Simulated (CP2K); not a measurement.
System: CrTe₂, space group P-3m1 (No. 164).

Structure:
```xyz
3
Lattice="3.8633 0.0000 0.0000 -1.9316 3.3457 0.0000 0.0000 0.0000 6.1996" Properties=species:S:1:pos:R:3 pbc="T T T"
Te    1.9316    1.1152    4.6365
Te    0.0000    2.2305    1.5631
Cr    0.0000    0.0000    3.0998
```

Method: DFT in Gaussian orbitals with a plane-wave density, collinear spins; energies at scaled volumes of the given cell, shape and fractions fixed, counted from the fit's minimum, third-order Birch-Murnaghan fit (CP2K 2026.2). Level: PBEsol, collinear spin.

```tsv
setting	value
k mesh	8×8×5
occupations	Fermi–Dirac
smearing width	0.05 eV
potentials	GTH PBE with UZH TZVP basis (short range sets on d metals)
density cutoff	6803 eV
program settings	ngrids 4, basis sets Te TZVP-MOLOPT-PBE-GTH-q6, basis sets Cr TZVP-MOLOPT-SR-GTH-q14, cutoff ry 500 Ry, rel cutoff ry 60 Ry
```

What does the calculation give for the energy and pressure against volume? The volume takes the values 25.11, 25.64, 26.18, 26.71, 27.24, 27.78, 28.31 Å³/atom.

A third-order Birch–Murnaghan fit gives V0 = 25.97 Å³/atom, B0 = 63.5 GPa and B′ = 4.0. The energy is 5.98 meV/atom at volume 25.11 Å³/atom and 36.23 meV/atom at 28.31 Å³/atom; the lowest computed point is at volume 26.18 Å³/atom (0.29 meV/atom), in a single well. The pressure falls from 2.39 GPa at volume 25.11 Å³/atom to −4.59 GPa at 28.31 Å³/atom, and changes sign near 25.98 Å³/atom.

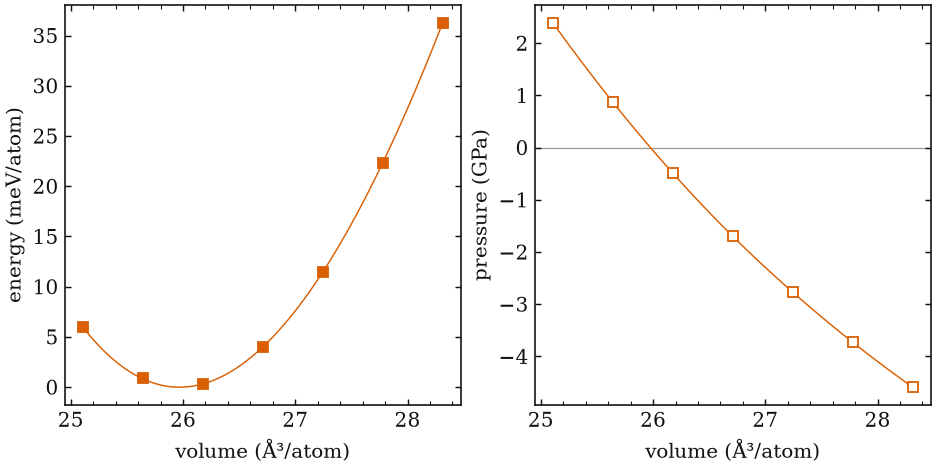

Note: shape and atomic fractions are frozen while scaling, which makes layered, chain and framework solids too stiff.

The PBEsol equation of state behind this (3 atoms in its input) took 9.8 min of wall time on one thread of Arm Neoverse V1. The host was shared with other jobs.
